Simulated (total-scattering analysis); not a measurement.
# G(r) of glassy 29SiO₂–50Al₂O₃–21Er₂O₃ (mol %)

Glassy 29SiO₂–50Al₂O₃–21Er₂O₃ (mol %) at 300 K, in a periodic box of 602 atoms; classical molecular dynamics, Morse and Coulomb pair potential with partial charges (Pedone, Malavasi, Menziani, Cormack and Segre, J. Phys. Chem. B 110, 11780 (2006)). The density is 5.36 g/cm³, the mean pressure 5.0 GPa. All curves are averages over 8.0 ps. How it was made: 602 atoms placed at random at 4.13 g/cm³, melted at 4000 K for 8 ps, cooled at 150 K/ps. So fast a quench leaves no time for crystals.

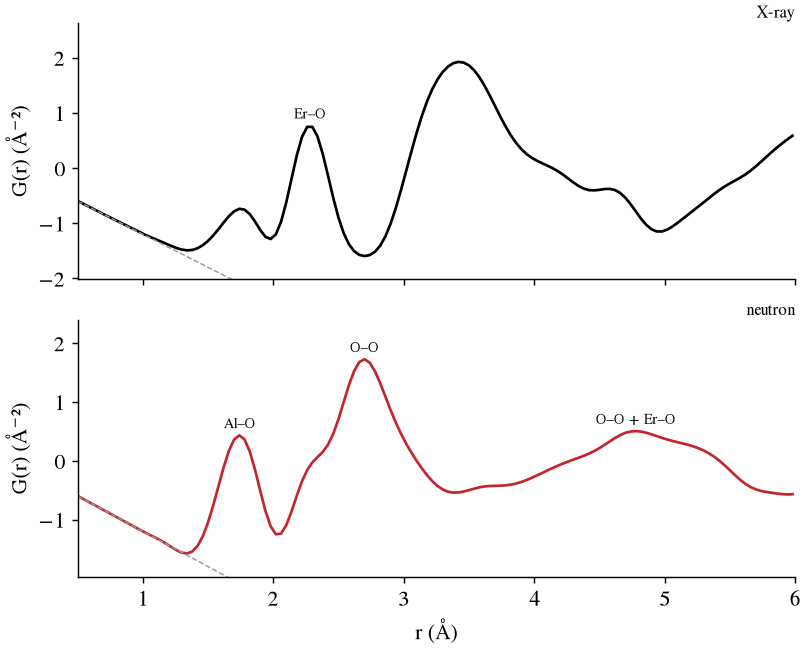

In the X-ray curve the peak at 2.28 Å comes mainly from Er–O pairs. In the neutron curve the peak at 1.74 Å comes mainly from Al–O pairs, that at 2.70 Å from O–O pairs and that at 4.78 Å from O–O and Er–O pairs together. X-rays bring out Er–Er (18 % of their weight at Q = 0, 2 % for neutrons), neutrons O–O (44 % against 10 %). The dashed line is −4πρ₀r, with 0.0954 atoms per Å³; G(r) runs along it at small r, where there are no pairs. The curves include the broadening of a measurement up to Q = 20 Å⁻¹ with a Lorch window.

Values given without a source come from calculations.

The run (LAMMPS, dynamics of 23928 steps in all, Er58Al136Si39O369, 602 atoms) took 74 s on 1 thread of Arm Neoverse V1, shared host.
